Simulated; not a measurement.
## Charge state −1 of H_i (bond centre, by O) in LiTaO3 (R3c)

How does the lattice of LiTaO3 (R3c) respond to H_i (bond centre, by O) at charge −1, and which states lie at the filling edge? The model is a cell of 80 host atoms with 1 H put in.

Calculated with an electronic-structure code; plane-wave PAW DFT, PBEsol; relaxation and single points of a defect supercell at fixed charge in a uniform background.

## Step 1: Starting point

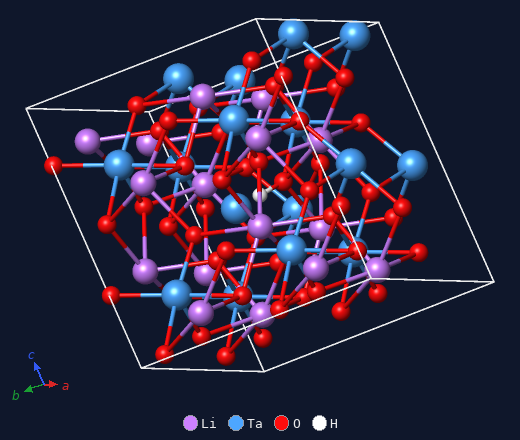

The starting structure, seen from a free direction (lithium purple, tantalum blue, oxygen red, hydrogen white). Some periodic images of atoms are drawn too.

The cell holds 81 atoms: 16 Li, 16 Ta, 48 O and 1 H. Its edges and angles: a = 10.934 Å, b = 10.934 Å, c = 10.934 Å, α = 56.1°, β = 56.1°, γ = 56.1°. It derives from LiTaO3 (space group R3c). Nearest the centre at fractional (0.592, 0.431, 0.528): H81 at 0.00 Å, O56 at 0.96 Å, Ta3 at 0.96 Å, O68 at 2.24 Å, O37 at 2.25 Å, O15 at 2.26 Å, O49 at 2.28 Å, Li51 at 2.51 Å. The cell carries charge −1.

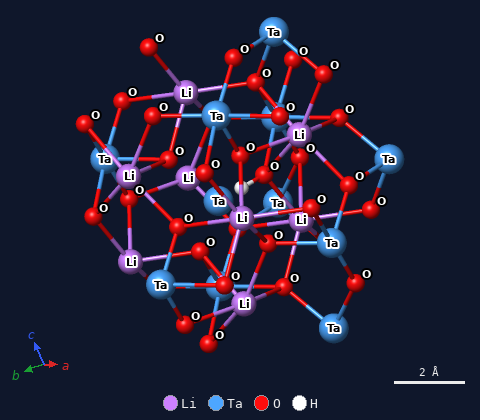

The atoms within 5 Å of the centre.

Known beforehand: the electronic dielectric constant, (5.06, 5.06, 5.17), and the static one, (42.66, 42.66, 37.55), from a response run on this crystal (DFPT, PBEsol) at that run's own cell.

The cell's shortest repeat is 10.3 Å.

The run is spin-polarised, with the moment locked to 2 μB.

## Step 2: Relaxation, PBEsol

Each atom starts 0.05 Å or so off its site in a random direction. Forces are taken at one point at (¼, ¼, ¼). The cell holds 1 electron more than the neutral one, with a uniform background that keeps it neutral on the whole. The moment is locked at 2 μB to get this spin state; other moments, where tried, are runs of their own.

qm1_M2.relax/input.yaml

```yaml
crystal:
  lattice:
    - [5.13920616, 2.96712202, 9.18299694]
    - [-5.13920616, 2.96712202, 9.18299694]
    - [0.0, -5.93424415, 9.18299691]
  atoms:
    - { symbol: Li, position: [0.14120164, 0.14120164, 0.14120164] }
    - { symbol: Li, position: [0.39120164, 0.39120164, 0.39120164] }
    - { symbol: Ta, position: [0.49959563, 0.49959563, 0.49959563] }
    - { symbol: Ta, position: [0.24959563, 0.24959563, 0.24959563] }
    - { symbol: O, position: [0.43227095, 0.30853345, 0.11249782] }
    - { symbol: O, position: [0.18227095, 0.36249782, 0.05853345] }
    - { symbol: O, position: [0.36249782, 0.05853345, 0.18227095] }
    - { symbol: O, position: [0.05853345, 0.18227095, 0.36249782] }
    - { symbol: O, position: [0.11249782, 0.43227095, 0.30853345] }
    - { symbol: O, position: [0.30853345, 0.11249782, 0.43227095] }
    - { symbol: Li, position: [0.14120164, 0.14120164, 0.64120164] }
    - { symbol: Li, position: [0.39120164, 0.39120164, 0.89120164] }
    - { symbol: Ta, position: [0.49959563, 0.49959563, 0.99959563] }
    - { symbol: Ta, position: [0.24959563, 0.24959563, 0.74959563] }
    - { symbol: O, position: [0.43227095, 0.30853345, 0.61249782] }
    - { symbol: O, position: [0.18227095, 0.36249782, 0.55853345] }
    - { symbol: O, position: [0.36249782, 0.05853345, 0.68227095] }
    - { symbol: O, position: [0.05853345, 0.18227095, 0.86249782] }
    - { symbol: O, position: [0.11249782, 0.43227095, 0.80853345] }
    - { symbol: O, position: [0.30853345, 0.11249782, 0.93227095] }
    - { symbol: Li, position: [0.14120164, 0.64120164, 0.14120164] }
    - { symbol: Li, position: [0.39120164, 0.89120164, 0.39120164] }
    - { symbol: Ta, position: [0.49959563, 0.99959563, 0.49959563] }
    - { symbol: Ta, position: [0.24959563, 0.74959563, 0.24959563] }
    - { symbol: O, position: [0.43227095, 0.80853345, 0.11249782] }
    - { symbol: O, position: [0.18227095, 0.86249782, 0.05853345] }
    - { symbol: O, position: [0.36249782, 0.55853345, 0.18227095] }
    - { symbol: O, position: [0.05853345, 0.68227095, 0.36249782] }
    - { symbol: O, position: [0.11249782, 0.93227095, 0.30853345] }
    - { symbol: O, position: [0.30853345, 0.61249782, 0.43227095] }
    - { symbol: Li, position: [0.14120164, 0.64120164, 0.64120164] }
    - { symbol: Li, position: [0.39120164, 0.89120164, 0.89120164] }
    - { symbol: Ta, position: [0.49959563, 0.99959563, 0.99959563] }
    - { symbol: Ta, position: [0.24959563, 0.74959563, 0.74959563] }
    - { symbol: O, position: [0.43227095, 0.80853345, 0.61249782] }
    - { symbol: O, position: [0.18227095, 0.86249782, 0.55853345] }
    - { symbol: O, position: [0.36249782, 0.55853345, 0.68227095] }
    - { symbol: O, position: [0.05853345, 0.68227095, 0.86249782] }
    - { symbol: O, position: [0.11249782, 0.93227095, 0.80853345] }
    - { symbol: O, position: [0.30853345, 0.61249782, 0.93227095] }
    - { symbol: Li, position: [0.64120164, 0.14120164, 0.14120164] }
    - { symbol: Li, position: [0.89120164, 0.39120164, 0.39120164] }
    - { symbol: Ta, position: [0.99959563, 0.49959563, 0.49959563] }
    - { symbol: Ta, position: [0.74959563, 0.24959563, 0.24959563] }
    - { symbol: O, position: [0.93227095, 0.30853345, 0.11249782] }
    - { symbol: O, position: [0.68227095, 0.36249782, 0.05853345] }
    - { symbol: O, position: [0.86249782, 0.05853345, 0.18227095] }
    - { symbol: O, position: [0.55853345, 0.18227095, 0.36249782] }
    - { symbol: O, position: [0.61249782, 0.43227095, 0.30853345] }
    - { symbol: O, position: [0.80853345, 0.11249782, 0.43227095] }
    - { symbol: Li, position: [0.64120164, 0.14120164, 0.64120164] }
    - { symbol: Li, position: [0.89120164, 0.39120164, 0.89120164] }
    - { symbol: Ta, position: [0.99959563, 0.49959563, 0.99959563] }
    - { symbol: Ta, position: [0.74959563, 0.24959563, 0.74959563] }
    - { symbol: O, position: [0.93227095, 0.30853345, 0.61249782] }
    - { symbol: O, position: [0.68227095, 0.36249782, 0.55853345] }
    - { symbol: O, position: [0.86249782, 0.05853345, 0.68227095] }
    - { symbol: O, position: [0.55853345, 0.18227095, 0.86249782] }
    - { symbol: O, position: [0.61249782, 0.43227095, 0.80853345] }
    - { symbol: O, position: [0.80853345, 0.11249782, 0.93227095] }
    - { symbol: Li, position: [0.64120164, 0.64120164, 0.14120164] }
    - { symbol: Li, position: [0.89120164, 0.89120164, 0.39120164] }
    - { symbol: Ta, position: [0.99959563, 0.99959563, 0.49959563] }
    - { symbol: Ta, position: [0.74959563, 0.74959563, 0.24959563] }
    - { symbol: O, position: [0.93227095, 0.80853345, 0.11249782] }
    - { symbol: O, position: [0.68227095, 0.86249782, 0.05853345] }
    - { symbol: O, position: [0.86249782, 0.55853345, 0.18227095] }
    - { symbol: O, position: [0.55853345, 0.68227095, 0.36249782] }
    - { symbol: O, position: [0.61249782, 0.93227095, 0.30853345] }
    - { symbol: O, position: [0.80853345, 0.61249782, 0.43227095] }
    - { symbol: Li, position: [0.64120164, 0.64120164, 0.64120164] }
    - { symbol: Li, position: [0.89120164, 0.89120164, 0.89120164] }
    - { symbol: Ta, position: [0.99959563, 0.99959563, 0.99959563] }
    - { symbol: Ta, position: [0.74959563, 0.74959563, 0.74959563] }
    - { symbol: O, position: [0.93227095, 0.80853345, 0.61249782] }
    - { symbol: O, position: [0.68227095, 0.86249782, 0.55853345] }
    - { symbol: O, position: [0.86249782, 0.55853345, 0.68227095] }
    - { symbol: O, position: [0.55853345, 0.68227095, 0.86249782] }
    - { symbol: O, position: [0.61249782, 0.93227095, 0.80853345] }
    - { symbol: O, position: [0.80853345, 0.61249782, 0.93227095] }
    - { symbol: H, position: [0.591548, 0.430982, 0.528446] }
  host:
    repeats: [2, 2, 2]
    atoms:
      - { symbol: Li, position: [0.28240328, 0.28240328, 0.28240328] }
      - { symbol: Li, position: [0.78240328, 0.78240328, 0.78240328] }
      # ... 8 more atoms of the perfect host
total_charge: -1
basis:
  ecutwfc: 420
  xc_grid: 2
hamiltonian:
  xc: pbesol
kpoints:
  mp_grid: { grid: [1, 1, 1], shift: [0.25, 0.25, 0.25] }
magnetization:
  spin_polarized: true
  initial_magnetization: 2
  spin_locking: { lock_magnetization: hard }
scf:
  occupations: { method: fixed }
  max_iter: 80
output:
  forces: true
  charged_corrections:
    epsilon: [5.06, 5.06, 5.17]
    static_epsilon: [42.66, 42.66, 37.55]
    defect_position: [0.591548, 0.430982, 0.528446]
relax:
  f_tol: 0.02
  max_steps: 80
  random_displacement: { amplitude: 0.05, seed: 4005 }
checkpoint:
  write: "../qm1_M2.relax.run"
  compress: false
  write_wavefunctions: true
  write_every: 100000
```

On the command line:

```sh
$ dft run input.yaml --threads 4 --pin off --max-ram 7536MiB --backend cpu --events-out ev --progress --plain --runs-dir out
```

Numbers of over 12 decimals in the logs are rounded to 6 here.

Output:

```text
[... repeated set-up lines and file paths are left out, and long positions are rounded to six places ...]
Engine: dft, aarch64-unknown-linux-gnu
Pseudopotentials: kind: paw
Pseudopotential: Li, paw, valence charge 3, recommended cutoff 420 eV (normal), Li.paw
Pseudopotential: Ta, paw, valence charge 13, recommended cutoff 420 eV (normal), Ta.paw
Pseudopotential: O, paw, valence charge 6, recommended cutoff 420 eV (normal), O.paw
Pseudopotential: H, paw, valence charge 1, recommended cutoff 420 eV (normal), H.paw
Functional definition: PBEsol
  exchange = pbesol_x
  correlation = pbesol_c
Crystal: 81 atoms, lattice volume = 840.170 Å³
Basis set: ecut = 420 eV, 16399 PW (Γ), exchange–correlation on 150×150×150 points (8 copies of the dense FFT grid, shifted against one another)
Bands: 355, of which v1, the nominal top of the filled ones, is band 273 counted from 1 (272 counted from 0)
Symmetry: 1 space group operations
k-points: 1
Non-local potential: Li, projectors of the file, l = 0: 3, l = 1: 2, l = 2: 1
Non-local potential: Ta, projectors of the file, l = 0: 3, l = 1: 2, l = 2: 2, l = 3: 1
Non-local potential: O, projectors of the file, l = 0: 2, l = 1: 2, l = 2: 1
Non-local potential: H, projectors of the file, l = 0: 2, l = 1: 1
PAW form: soft (Blöchl's): semilocal exchange-correlation on the pseudo side does not see the compensation charge
PAW frozen core: Ta, regenerated for the run's functional, and the local potential with it (the file was generated under x = pbe(κ = 0.804, μ = 0.219515), c = pbe(β = 0.066725))
PAW frozen core: O, regenerated for the run's functional, and the local potential with it (the file was generated under x = pbe(κ = 0.804, μ = 0.219515), c = pbe(β = 0.066725))
PAW one-centre angular grid: Li, 110 points (default); XC on 64 Gauss nodes
PAW one-centre angular grid: Ta, 590 points (default); XC on 64 Gauss nodes
PAW one-centre angular grid: O, 110 points (default); XC on 64 Gauss nodes
PAW one-centre angular grid: H, 110 points (default); XC on 64 Gauss nodes
Initial density: superposition of atomic densities (chi_scale 0.1, normalization cell, long waves kept (reshape's long-wave potential 0.03 eV rms))
Starting moments: Σ|m| = 2 μB on 81 of 81 sites
Initial wavefunctions: pseudopotential atomic-orbital guess
Functional: x = pbesol(κ = 0.804, μ = 0.123457), c = pbesol(β = 0.046)
SCF iter   1: F=—  HF=-187156.729215 eV  |F-HF|=—  |Δ(HF+E_count)|=         —  Δρ=3.43e-2 (↑3.43e-2 ↓3.18e-2)  dr2=3.25e1  dr2_m=5.87e-1  M=2.000 μB ∫|m|=2.073 μB  β_m=0.30  ethr=3.10e-3  ⟨swp⟩=5.0  Hψ=2248  notcnv=0  defer=156
preconditioner: auto → Resta (q_TF=auto, 2.539 Å⁻¹)  ε∞=4.8  [insulator: Δε(μ)=0.732 eV  Ē_g=12.829 eV  n_scr=234 (ndim 8)  ℏωp=25.2 eV  f_vac=0.000  ε∞_Penn≈4.8]
spin=Collinear: Resta preconditioning applied to the charge; magnetization (m = ρ↑ − ρ↓) channel mixes plain (no charge-response kernel on spin).
SCF iter   2: F=—  HF=-187152.848556 eV  |F-HF|=—  |Δ(HF+E_count)|=    3.88e0  Δρ=2.18e-2 (↑2.10e-2 ↓2.18e-2)  dr2=1.03e1  dr2_m=8.79e-2  M=2.000 μB ∫|m|=2.027 μB  β_m=0.47  ethr=3.10e-3  ⟨swp⟩=2.5  Hψ=1177  notcnv=0  defer=155
SCF iter   3: F=—  HF=-187151.590048 eV  |F-HF|=—  |Δ(HF+E_count)|=    1.26e0  Δρ=1.07e-2 (↑1.07e-2 ↓9.47e-3)  dr2=2.94e0  dr2_m=6.69e-2  M=2.000 μB ∫|m|=2.047 μB  β_m=0.55  ethr=1.89e-3  ⟨swp⟩=2.0  Hψ=1036  notcnv=0  defer=157
SCF iter   4: F=—  HF=-187151.385491 eV  |F-HF|=—  |Δ(HF+E_count)|=   2.05e-1  Δρ=4.61e-3 (↑4.61e-3 ↓2.38e-3)  dr2=7.80e-1  dr2_m=3.01e-2  M=2.000 μB ∫|m|=2.126 μB  β_m=0.52  ethr=5.39e-4  ⟨swp⟩=3.0  Hψ=1476  notcnv=0  defer=158
SCF iter   5: F=—  HF=-187151.353051 eV  |F-HF|=—  |Δ(HF+E_count)|=   3.24e-2  Δρ=1.60e-3 (↑1.60e-3 ↓1.29e-3)  dr2=7.79e-2  dr2_m=1.54e-3  M=2.000 μB ∫|m|=2.143 μB  β_m=0.68  ethr=1.43e-4  ⟨swp⟩=2.0  Hψ=792  notcnv=0  defer=160
SCF iter   6: F=—  HF=-187151.375108 eV  |F-HF|=—  |Δ(HF+E_count)|=   2.21e-2  Δρ=6.90e-4 (↑6.90e-4 ↓6.26e-4)  dr2=1.61e-2  dr2_m=9.52e-5  M=2.000 μB ∫|m|=2.160 μB  β_m=0.69  ethr=1.43e-5  ⟨swp⟩=3.0  Hψ=1132  notcnv=0  defer=160
SCF iter   7: F=—  HF=-187151.378801 eV  |F-HF|=—  |Δ(HF+E_count)|=   3.69e-3  Δρ=2.71e-4 (↑2.71e-4 ↓2.58e-4)  dr2=2.39e-3  dr2_m=1.25e-5  M=2.000 μB ∫|m|=2.169 μB  β_m=0.69  ethr=2.95e-6  ⟨swp⟩=2.0  Hψ=900  notcnv=0  defer=160
SCF iter   8: F=—  HF=-187151.379315 eV  |F-HF|=—  |Δ(HF+E_count)|=   5.14e-4  Δρ=1.17e-4 (↑1.17e-4 ↓1.14e-4)  dr2=4.06e-4  dr2_m=1.67e-6  M=2.000 μB ∫|m|=2.170 μB  β_m=0.76  ethr=4.39e-7  ⟨swp⟩=2.0  Hψ=957  notcnv=0  defer=155
SCF iter   9: F=—  HF=-187151.379530 eV  |F-HF|=—  |Δ(HF+E_count)|=   2.14e-4  Δρ=4.11e-5 (↑4.11e-5 ↓3.80e-5)  dr2=5.77e-5  dr2_m=5.92e-7  M=2.000 μB ∫|m|=2.169 μB  β_m=0.78  ethr=7.44e-8  ⟨swp⟩=2.0  Hψ=860  notcnv=0  defer=156
SCF iter  10: F=—  HF=-187151.379555 eV  |F-HF|=—  |Δ(HF+E_count)|=   2.51e-5  Δρ=3.26e-5 (↑3.26e-5 ↓3.12e-5)  dr2=3.06e-5  dr2_m=1.30e-7  M=2.000 μB ∫|m|=2.169 μB  β_m=0.65  ethr=1.06e-8  ⟨swp⟩=2.0  Hψ=940  notcnv=0  defer=157
SCF iter  11: F=-187151.379552 eV  HF=-187151.379552 eV  |F-HF|=2.11e-7  |Δ(HF+E_count)|=   2.81e-6  Δρ=8.72e-6 (↑8.72e-6 ↓6.80e-6)  dr2=2.23e-6  dr2_m=6.23e-8  M=2.000 μB ∫|m|=2.169 μB  ethr=1.83e-9  ⟨swp⟩=2.0  Hψ=2106  notcnv=0
[...]
relax step  15: F+E_penalty+E_count = -187173.19582699 eV  Δ(F+E_penalty+E_count) = +4.879e-3 eV  max|allowed force component| = 5.056e-1 eV/Å  Δτ_max = 0.0506 Å  (5 SCF iters, dr2 threshold 2.76e-5 eV, rejected (line search))
relax step  16: F+E_penalty+E_count = -187173.20656547 eV  Δ(F+E_penalty+E_count) = -5.860e-3 eV  max|allowed force component| = 3.634e-2 eV/Å  Δτ_max = 0.0240 Å  (7 SCF iters, accepted)
relax step  17: F+E_penalty+E_count = -187173.20730242 eV  Δ(F+E_penalty+E_count) = -7.370e-4 eV  max|allowed force component| = 5.786e-2 eV/Å  Δτ_max = 0.0070 Å  (6 SCF iters, accepted)
relax step  18: F+E_penalty+E_count = -187173.20765492 eV  Δ(F+E_penalty+E_count) = -3.525e-4 eV  max|allowed force component| = 2.260e-2 eV/Å  Δτ_max = 0.0065 Å  (6 SCF iters, accepted)
relax step  19: F+E_penalty+E_count = -187173.20767828 eV  Δ(F+E_penalty+E_count) = -2.335e-5 eV  max|allowed force component| = 2.574e-2 eV/Å  Δτ_max = 0.0034 Å  (6 SCF iters, accepted)
[...]
relax step  20: F+E_penalty+E_count = -187173.20779028 eV  Δ(F+E_penalty+E_count) = -1.120e-4 eV  max|allowed force component| = 9.831e-3 eV/Å  Δτ_max = 0.0051 Å  (6 SCF iters, accepted)
NSCF: frozen V_eff on 1 k-points
the band table was solved once a step of the walk had ended and its energy, with any forces and stress, was formed, with the checks that follow a solve (3087 applications of the Hamiltonian). They found nothing against the state; [...]
SCF converged after 6 iterations
Stability checked in part: among states of this total moment the steps that led to this state did not find it unstable. No probe was made; neither looks for a lower state of another moment (fixed_total_moment; see scf.lower_state_search)
Magnetization: 2.0000 μB (274.0000 up, 272.0000 down)
Absolute magnetization: 2.3337 μB (∫|ρ↑−ρ↓|, with the PAW one-centre terms)
Spin contamination: 0.0032 ħ² per cell (⟨S²⟩ above its minimum at these occupations)
Per-site moments (μB) at R_I (Å): [(4.533189233632131e-5, 0.834931), (0.000150924, 0.819260), (0.109028, 0.793793), [... 78 left out ...]
Free energy (F): -187173.207790 eV
Harris-Foulkes:  -187173.207790 eV  (|F-HF|=4.25e-9)
Internal energy: -187173.207790 eV  (E = F + TS)
E sigma→0 (E₀):  -187173.207790 eV
Fermi energy:    11.492963 (↑ 11.492963, ↓ 7.686062) eV
--- Per-component energies (eV) ---
  E_band       = -4664.873917
  E_kinetic    = 14623.659589
  E_local      = -31743.822997  (includes V_loc(G=0)·N_el)
  E_nonlocal   = 2067.630887
  E_hartree    = 11068.737706
  E_xc         = -7155.858745
  E_vxc        = -7990.872945  (∫ρ·V_xc dr)
  E_paw        = -140001.061366  (= ΣΔE_a)
  E_vpaw       = -3759.062664  (= ΣTr[D̂ρ^β])
  E_aug_tail   = 0.118973  (compensation charges beyond the density's cutoff)
  E_ewald      = -36037.724000
  E_core_change = 5.112163  (= ΣΔE_core)
  E_smearing   = -0.000000  (= −TS)
  E_closure    = 0.000000  (closes the sum)
  E_deformation_potential = -18.199990  (in the stress; not in F)
  Σ components = -187173.207790   (vs F -187173.207790, Δ=0.00e0)
--- Forces (eV/Å), atoms counted from 1 ---
  atom   1  Li     0.00010540     0.00095925    -0.00055173
  atom   2  Li    -0.00001867     0.00030945    -0.00107720
  atom   3  Ta     0.00147537    -0.00073217    -0.00034883
  [... 11 atoms left out ...]
  atom  15  O     -0.00008721     0.00024029     0.00122228
  [... 21 atoms left out ...]
  atom  37  O     -0.00077651     0.00086043    -0.00090423
  [... 4 atoms left out ...]
  atom  42  Li    -0.00066930     0.00007464     0.00124550
  [... 6 atoms left out ...]
  atom  49  O      0.00086866    -0.00207144    -0.00019767
  [... 1 atom left out ...]
  atom  51  Li    -0.00003986    -0.00014108    -0.00008552
  [... 2 atoms left out ...]
  atom  54  Ta    -0.00362257    -0.00068940    -0.00319768
  [... 1 atom left out ...]
  atom  56  O     -0.00075435    -0.00489030    -0.00983080
  [... 11 atoms left out ...]
  atom  68  O     -0.00085473     0.00042202    -0.00026609
  [... 12 atoms left out ...]
  atom  81  H     -0.00166881     0.00461177     0.00636810
  max |Σ_I F_I| component: 5.38e-5 eV/Å
--- Charged-cell corrections in eV (Makov–Payne, q = -1.000 e, ε = [42.660, 42.660, 37.550]) ---
  F (periodic)     = -187173.207790  (uncorrected; the corrections below are reported, never added to it)
  E_corr1          = +0.053693  (monopole, q²α_M/2ε̄L, of the cell on which ε is isotropic)
  F Makov-Payne    = -187173.154097  (F + E_corr1; no measured alignment; for a localised charge, not one spread in a band: unchecked)
  no potential alignment in this run, which stands beside a crystal: run the host's input off dft write-host-input, and read the two finished runs by dft place-levels (neither reads a slab, a wire or a sheet, whose cell leaves a vacuum)
--- Band table (eV) ---
  k-point 0 ↑: bands = ["-59.1734", "-59.1630", "-59.1570", "-59.1531", [... 347 left out ...] "18.1453", "18.2417", "18.2637", "18.2997"]
  k-point 0 ↓: bands = ["-59.1705", "-59.1548", "-59.1539", "-59.1457", [... 347 left out ...] "18.1746", "18.2713", "18.2854", "18.3236"]
--- Relaxed structure (20 steps of the walk, 19 accepted, 0 SCFs on fresh bases) ---
  F+E_penalty+E_count = -187173.20779028 eV   max|allowed force component| = 9.831e-3 eV/Å
  atoms:
    - { symbol: Li, position: [0.140098, 0.138533, 0.140176] }
    - { symbol: Li, position: [0.388182, 0.388065, 0.385444] }
    - { symbol: Ta, position: [0.482170, 0.505567, 0.495023] }
    [... 11 atoms left out ...]
    - { symbol: O, position: [0.434978, 0.307214, 0.613555] }
    [... 21 atoms left out ...]
    - { symbol: O, position: [0.358794, 0.558371, 0.684549] }
    [... 4 atoms left out ...]
    - { symbol: Li, position: [0.909436, 0.384934, 0.370083] }
    [... 6 atoms left out ...]
    - { symbol: O, position: [0.613258, 0.429579, 0.312343] }
    [... 1 atom left out ...]
    - { symbol: Li, position: [0.636502, 0.131213, 0.643821] }
    [... 2 atoms left out ...]
    - { symbol: Ta, position: [0.748740, 0.241556, 0.756237] }
    [... 1 atom left out ...]
    - { symbol: O, position: [0.689118, 0.392002, 0.547069] }
    [... 11 atoms left out ...]
    - { symbol: O, position: [0.556845, 0.682832, 0.360839] }
    [... 12 atoms left out ...]
    - { symbol: H, position: [0.712985, 0.486386, 0.514500] }
```

It took 9.7 min on 4 threads of Arm Neoverse V1, shared host; peak memory 3.4 GiB.

[end of part 1 of 2]

[Logs are printed without paths, hosts, clocks, repeated set-up lines and the standing remarks that a program may print on its own settings, such as how far it seeks lower states.]

[Hosts, paths, dates, database ids (printed as entryN), source tags and the programs' standing remarks are cut or masked in the printed files.]

[A defect's name tells the site on which it was built; relaxed atoms can leave that site.]

[For some hosts the program warned that the k-mesh of the response run may be too coarse for force constants and the static dielectric constant; such warnings are not shown here.]
